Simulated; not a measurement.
A point defect in SiGe. A set of calculations on one system.

Supercell: a = 9.35 Å, b = 9.35 Å, c = 13.37 Å, α = 109.45°, β = 109.45°, γ = 92.70°.

These are results of an electronic-structure code, DFT PBE, scalar-relativistic, plane waves, PAW, not measurements.

Core electrons are frozen (PAW), so the maps are meaningful between the atoms, not at the nuclei.

Part 1: The defect

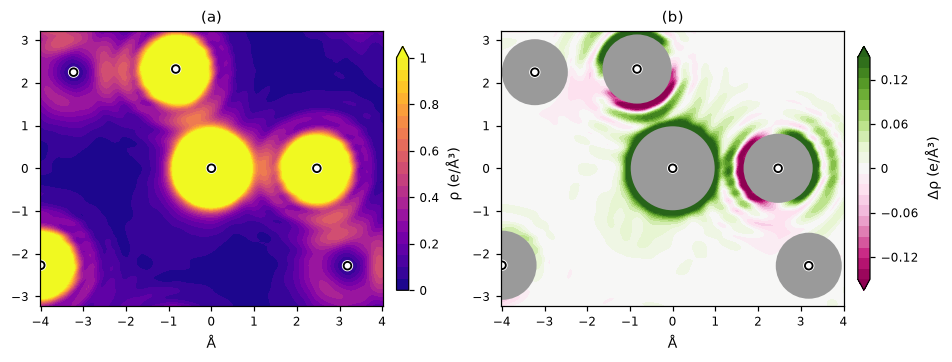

A point defect in SiGe, in a 48-site supercell (relaxed): (a) valence pseudo-density and (b) its difference from the perfect crystal, on a plane through the defect site (centre) and two of its neighbours; periodic copies of the defect may show near the edges. Circles mark nuclei; grey discs cover the cores in (b).

Host space group P6_3mc; k mesh 2×2×2, Gaussian smearing of 0.05 eV; spin-polarised. The host cell comes from a database of computed structures, not from a measurement. Periodic copies of the defect are only 9.3 Å apart, so its states may overlap. The defect started at one place with small seeded moments; other sites and spin states weren't tried.

Question: Which defect is it: a silicon vacancy, W on a silicon site or a germanium vacancy?

Answer: W on a silicon site: the site holds an atom whose density differs from that of its host twins. Counted by group (filled d shells left out), the cell holds 2 valence electrons more than the perfect one.

Part 2: Spin

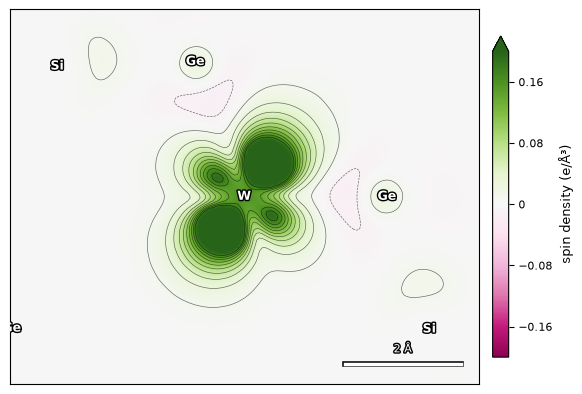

W on a silicon site in SiGe (48-site supercell, relaxed). Spin density (up less down): a map on a plane through the defect site (centre) and two of its neighbours; periodic copies of the defect may show near the edges.

Question: What does the spin density show?

Answer: The supercell carries 2.0 μB. The unpaired spin is localised: about 90 % of it stands above the even share that like atoms far from the site hold, and about 80 % lies on the five atoms within 2.5 Å of the site, out of 48. The largest shares are on the W atom at the site (75 %). Shares are sums over atomic cells sized by the Bader volumes, so neighbours' cells catch the tails of the central atom's orbitals, and their own moments can be near zero or opposite.

Part 3: Changing the charge

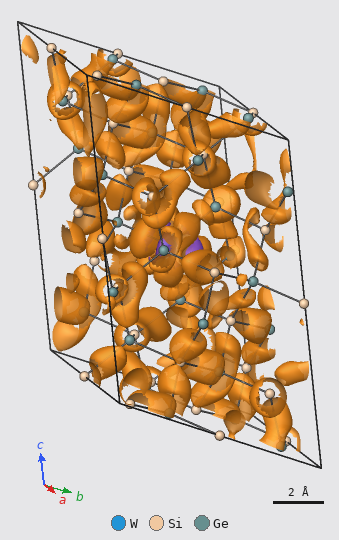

W on a silicon site in SiGe (48-site supercell, charge +1 at the neutral defect's positions). Change of density from the neutral defect, for each electron removed, positive where density is lost: orange surfaces at +0.002 and purple ones at −0.002 1/Å³, in the supercell (defect at the centre) seen slightly off an axis (the regions close to the nuclei are left out). Cores are masked to 1.0 Å (W), 0.8 Å (Si) and 0.8 Å (Ge).

Host space group P6_3mc; k mesh 2×2×2, Gaussian smearing of 0.05 eV; spin-polarised; the charge is compensated by a uniform background, with no correction for the cell's size. The host cell comes from a database of computed structures, not from a measurement. Periodic copies of the defect are only 9.3 Å apart, so its states may overlap. The defect started at one place with small seeded moments; other sites and spin states weren't tried.

Question: Does the defect hold the charge?

Answer: The map is the change of the whole density, so it holds the host's screening as well as the carrier: under 10 % of it stands above the even share that like atoms far from the site hold, and about 15 % lies on the five atoms within 2.5 Å of the site, out of 48.
Shares are sums over atomic cells sized by the Bader volumes.
The moment goes from 2.0 to 1.7 μB; a value that isn't whole means levels partly filled under the smearing.
The charged cell has no gap at its Fermi level and the moment changes by less than the charge: the charge is exchanged largely with partly filled bands or levels, so in this small cell it isn't a clean charge state of the defect, whatever the isolated defect does.

Timing: 4 timed runs behind this (inputs of 48 atoms) took 9.6 s to 2.5 min of wall time each, on 8 threads of AMD EPYC 7R13 (Zen 3). Launch command: `dft run input.yaml --threads 8 --pin off --max-ram 16384MiB --backend cpu --events-out ev --progress --plain --runs-dir out`. The machines were shared, so the times are rough. The program was a development build.
